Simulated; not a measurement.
**K3Rb (Fm-3m): equation of state with a fit from a Python script**

Where is the equilibrium volume of K3Rb (Fm-3m), and how stiff is it? Aim: an equation of state with a fit, for K3Rb (Fm-3m), run from a script.

All numbers are computed with an electronic-structure code through its Python package. Level of theory: DFT r2SCAN, plane waves, PAW.

### 1 The structure

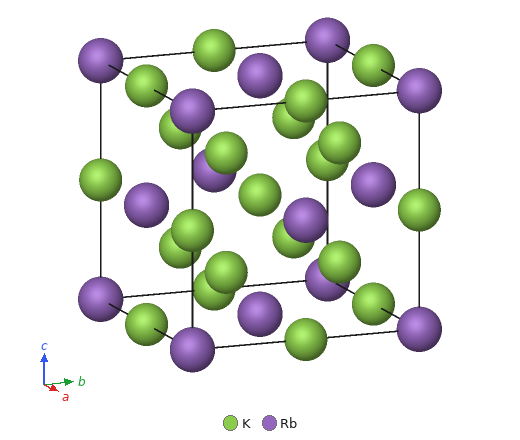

The starting structure, viewed slightly off an axis; potassium green, rubidium purple. The cell is the conventional one. Atoms on cell faces are repeated.

No structure file is read: the coordinates are typed or built in the script.

### 2 The script

eos_k3rb.py reads:

```python
import warnings

import dft
from ase.eos import EquationOfState
from ase.units import GPa
import numpy as np

vectors0 = np.array([
    [0.0, 5.4521, 5.4521],
    [5.4521, 0.0, 5.4521],
    [5.4521, 5.4521, 0.0],
])
sites = [
    ('K', (0.25, 0.25, 0.25)),
    ('K', (0.75, 0.75, 0.75)),
    ('K', (0.5, 0.5, 0.5)),
    ('Rb', (0.0, 0.0, 0.0)),
]


def build(cell):
    crystal = dft.Crystal(lattice=dft.Lattice.of(cell))
    for symbol, position in sites:
        crystal = crystal.atom(symbol, position)
    return crystal

warnings.simplefilter('ignore', dft.DeckWarning)

volumes, energies = [], []
for scale in np.linspace(0.9, 1.1, 9):
    cell = vectors0 * scale ** (1 / 3)
    base = (
        build(cell).calculation()
        .functional(dft.Functional.R2SCAN)
        .pseudopotentials('paw')
        .basis(550, density_ratio=6)
        .occupations('fermi_dirac', width=0.3)
        .mixing('msr1', preconditioner='resta')
        .kpoints(4, 4, 4)
    )
    data = base.run().report
    volumes.append(abs(np.linalg.det(cell)) / len(sites))
    energies.append(data['free_energy_ev'] / len(sites))
    print(f'V = {volumes[-1]:8.4f} A^3/atom  F = {energies[-1]:.5f} eV/atom')

eos = EquationOfState(volumes, energies, eos='vinet')
v0, e0, bulk = eos.fit()
print(f'V0 = {v0:.4f} A^3/atom, E0 = {e0:.5f} eV/atom, B = {bulk / GPa:.1f} GPa')
```

### 3 Launch

Launch:

```bash
> python eos_k3rb.py
```

The log of the run:

```text
V =  72.9296 A^3/atom  F = -1976.45736 eV/atom
V =  74.9554 A^3/atom  F = -1976.46265 eV/atom
V =  76.9813 A^3/atom  F = -1976.46652 eV/atom
V =  79.0071 A^3/atom  F = -1976.46915 eV/atom
V =  81.0329 A^3/atom  F = -1976.47064 eV/atom
V =  83.0587 A^3/atom  F = -1976.47114 eV/atom
V =  85.0846 A^3/atom  F = -1976.47076 eV/atom
V =  87.1104 A^3/atom  F = -1976.46958 eV/atom
V =  89.1362 A^3/atom  F = -1976.46770 eV/atom
V0 = 83.1522 A^3/atom, E0 = -1976.47115 eV/atom, B = 2.9 GPa
```

Run time: 2.1 min. Hardware: 1 thread of Intel Xeon Platinum 8488C (Sapphire Rapids), shared host; peak memory 1.9 GiB.

Lines on the test bed's own set-up are left out of the output.

### 4 What each run gave

One row for each of the 9 runs:

```
run  volume (Å³/atom)  energy from run 6 (meV/atom)  SCF cycles  CPU time (s)
  1            72.930                         13.79           6            12
  2            74.955                          8.49           6            11
  3            76.981                          4.62           6            11
  4            79.007                          2.00           6            12
  5            81.033                          0.50           6            19
  6            83.059                          0.00           6            16
  7            85.085                          0.39           6            16
  8            87.110                          1.56           6            14
  9            89.136                          3.44           6            15
```

Energies are free energies F = E - TS of the smeared occupations. 

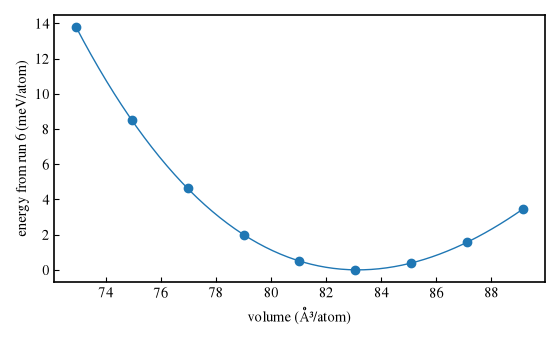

Energy against volume; the line is a third-order Birch-Murnaghan fit.

### 5 What came out

```
                      quantity           value
                 runs compared               9
               range of energy  13.79 meV/atom
lowest point, volume (Å³/atom)          83.059
      equilibrium volume (fit)   83.15 Å³/atom
            bulk modulus (fit)           3 GPa
```

A third-order Birch-Murnaghan fit through the 9 points (the script's own form differs a little) has its minimum at 83.15 Å³ an atom, 2.6 % above the typed cell, with a bulk modulus of 3 GPa and dB/dP = 3.7. From that minimum the energy rises by 13.8 meV an atom on the compressed side and 3.4 meV on the expanded side. Notes:
- For a metal this k-point mesh is coarse: on a finer one energies can move by several to tens of meV an atom and pressures by half a GPa or more, differences at one mesh by less.
- The smearing is wide enough that free energy and stress hold a thermal part of the electrons.
- This cell is a computed structure, which may not be the phase found in nature.
